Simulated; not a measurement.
# Si_Ga in GaP by r²SCAN and HSE06

Si on a Ga site (Si_Ga) in GaP (F4̄3m), in a supercell of 54 atoms, run with r²SCAN and with HSE06, both on r²SCAN geometries. Chemical potentials are those of the pure elements in each functional. For Ga that is the Ga-rich limit. Other conditions shift all charge states alike, by an amount that depends on the compounds of Si too. Each panel has its own valence edge at zero. The table lists the levels that lie inside the gap in both.

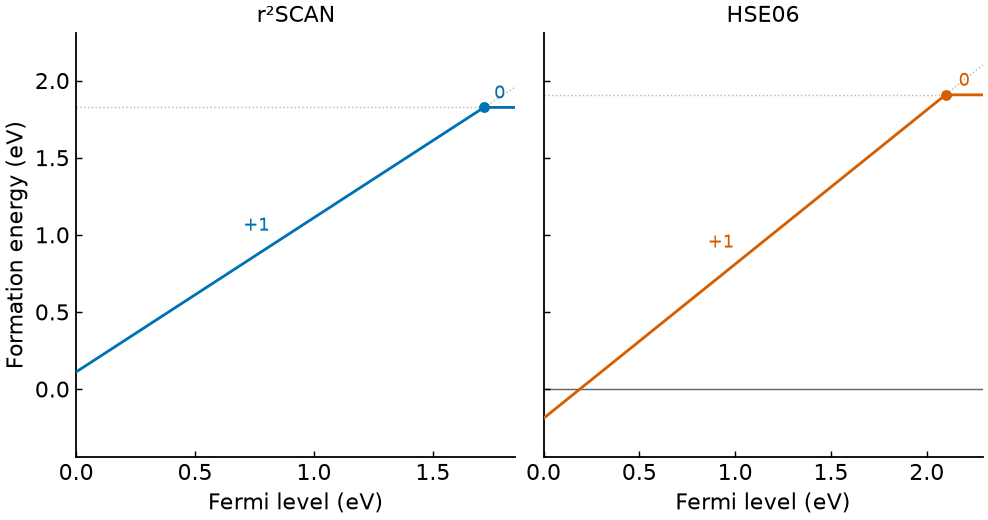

| level above the valence edge (eV) | r²SCAN | HSE06 |
| --- | --- | --- |
| ε(+1/0) | 1.71 | 2.10 |
| gap | 1.85 | 2.29 |

The gap opens from 1.85 eV in r²SCAN to 2.29 eV in HSE06. Through the gap the lowest state goes +1 → 0 in both. ε(+1/0) moves up by 0.38 eV, counted from each one's valence edge. Under these conditions the neutral defect costs 1.83 eV in r²SCAN and 1.91 eV in HSE06. Charge states from +1 to −1 were run. Charges whose carriers would sit in a band of the host aren't drawn. Levels within about 0.2 eV of a band edge can't be told from shallow ones in a cell of 54 atoms. Where a line runs below zero the crystal would take up the defect until the Fermi level has moved. Dotted lines continue the other charge states.

Unless a measurement is named, the values are calculated.

Wall times in the study that this comes from, which may hold more runs than are used here, on shared hosts:

| run | level | formula | atoms | charge | k-mesh | cutoff | hardware | runs | wall time |
| --- | --- | --- | --- | --- | --- | --- | --- | --- | --- |
| cell relaxation | r2SCAN | GaP | 2 | 0 | 9×9×9 | 500 eV | 1 × NVIDIA GB200 (shared by up to 2 runs) with 32 threads of Arm Neoverse V2 | 1 | 2.2 s |
| SCF | r2SCAN | GaP | 2 to 54 | 0 | 1×1×1 to 9×9×9 | 500 eV | 1 × NVIDIA GB200 (shared by up to 2 runs) with 32 threads of Arm Neoverse V2 | 3 | 1.2 to 1.9 s each |
| relaxation of atoms | r2SCAN | Ga26SiP27; GaP | 2 to 54 | -1 to +1 | 2×2×2 to 6×6×6 | 500 eV | 1 × NVIDIA GB200 (shared by up to 2 runs) with 32 threads of Arm Neoverse V2 | 3 | 5.2 to 12 s each |
| relaxation of atoms | r2SCAN, spin-polarised | Ga26SiP27 | 54 | 0 | 2×2×2 | 500 eV | 1 × NVIDIA GB200 (shared by up to 2 runs) with 32 threads of Arm Neoverse V2 | 1 | 24 s |
| SCF, from a saved state | r2SCAN | Ga26SiP27 | 54 | -1 to +1 | 2×2×2 | 500 eV | 1 × NVIDIA GB200 (shared by up to 2 runs) with 32 threads of Arm Neoverse V2 | 2 | 3.4 s each |
| SCF and fields at the nuclei, from a saved state | r2SCAN, spin-polarised | Ga26SiP27 | 54 | 0 | 2×2×2 | 500 eV | 1 × NVIDIA GB200 (shared by up to 2 runs) with 32 threads of Arm Neoverse V2 | 1 | 7.9 s |
| SCF and bands | r2SCAN | GaP | 2 | 0 | 6×6×6 | 500 eV | 1 × NVIDIA GB200 (shared by up to 2 runs) with 32 threads of Arm Neoverse V2 | 1 | 4 s |
| place-levels (post-processing) | r2SCAN | Ga26SiP27 | 54 | 0 | – | – | 32 threads of Arm Neoverse V2 | 1 | 0.18 s |
| SCF | HSE06 | Ga26SiP27; GaP | 2 to 54 | -1 to +1 | 2×2×2 to 6×6×6 | 420 eV | 1 × NVIDIA GB200 (shared by up to 2 runs) with 32 threads of Arm Neoverse V2 | 4 | 2.8 to 28 s each |
| SCF and fields at the nuclei | HSE06, spin-polarised | Ga26SiP27 | 54 | 0 | 2×2×2 | 420 eV | 1 × NVIDIA GB200 (shared by up to 2 runs) with 32 threads of Arm Neoverse V2 | 1 | 55 s |
| place-levels (post-processing) | HSE06 | Ga26SiP27 | 54 | 0 | – | – | 32 threads of Arm Neoverse V2 | 1 | 0.2 s |

Each time is that of one step. Some steps read the files of earlier runs, which need not all be listed here.
